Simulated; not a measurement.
# How long are the bonds of Sn₀.₁₄₁Ge₀.₈₅₉?

A diamond-type alloy, Sn₀.₁₄₁Ge₀.₈₅₉, in a cell of 128 atoms, relaxed to a mean lattice constant of 5.889 Å. Calculated with the PBE functional (a plane-wave cutoff of 420 eV and 2 × 2 × 1 k-points). The mixed sites were filled with the most evenly mixed of several hundred random fillings, and cell and atoms were relaxed.

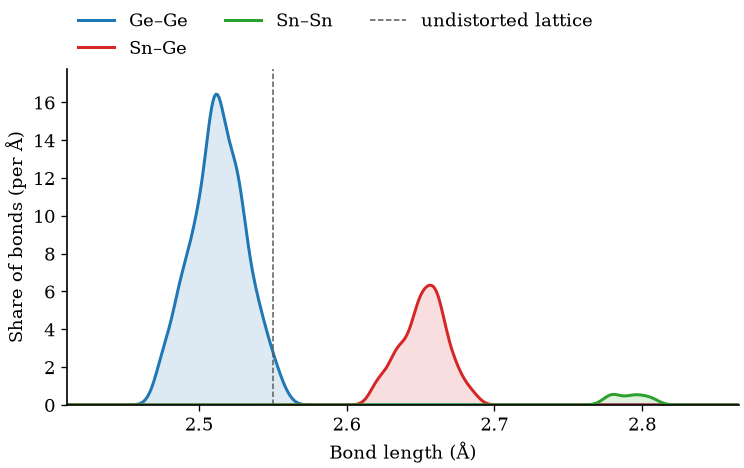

Ge–Ge bonds average 2.513 Å, Sn–Ge bonds 2.652 Å and Sn–Sn bonds 2.791 Å. On the undistorted lattice of this size all of them would measure 2.550 Å (dashed). X-ray diffraction sees that mean lattice; the bonds keep much of their own lengths by bending the angles. The curves are smoothed by 0.005 Å.

Cost of the run (cell relaxation, PBE, Sn9Ge55, 128 atoms, k-mesh 2×2×1, cutoff 420 eV): 19 s of wall time on 1 × NVIDIA GB200 with 32 threads of Arm Neoverse V2, shared host.
